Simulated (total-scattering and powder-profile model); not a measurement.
# Distances between atoms in Bi₁₄Rh₃: the function G(r)

Bi₁₄Rh₃ in the orthorhombic space group Fddd; a = 6.932 Å, b = 17.750 Å and c = 32.137 Å (computed by DFT). The reduced pair distribution function G(r) below was computed from this structure for neutrons, with data up to Q = 25 Å⁻¹.

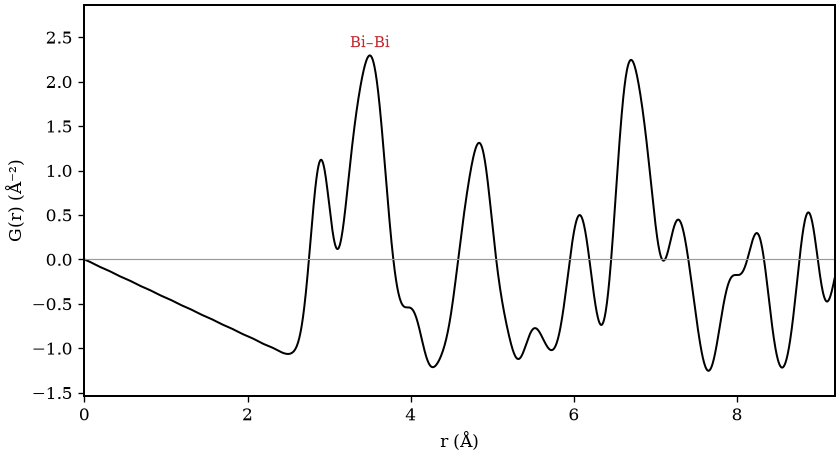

Bi–Rh pairs make the first peak, at 2.90 Å. In the structure Bi has on average 1.7 Rh neighbours at 2.85 to 2.95 Å. Bi–Bi pairs at 3.19 to 3.75 Å lie under the same peak or beside it. Next come Bi–Bi pairs at 3.89 to 4.15 Å. Below the first distance there are no pairs, so G(r) falls along −4πρ₀r, here with ρ₀ = 0.034 atoms/Å³.

| pair | distance (Å) | neighbours per first atom |
| --- | --- | --- |
| Bi–Rh | 2.85 to 2.95 | 1.7 |
| Bi–Bi | 3.19 to 3.75 | 7.7 |
| Bi–Bi | 3.89 to 4.15 | 1.7 |
| Bi–Bi | 4.32 to 4.42 | 0.9 |
| Bi–Bi | 4.58 to 5.18 | 6.6 |
| Rh–Rh | 4.67 to 4.76 | 4 |
| Bi–Rh | 4.83 to 5.26 | 2.4 |
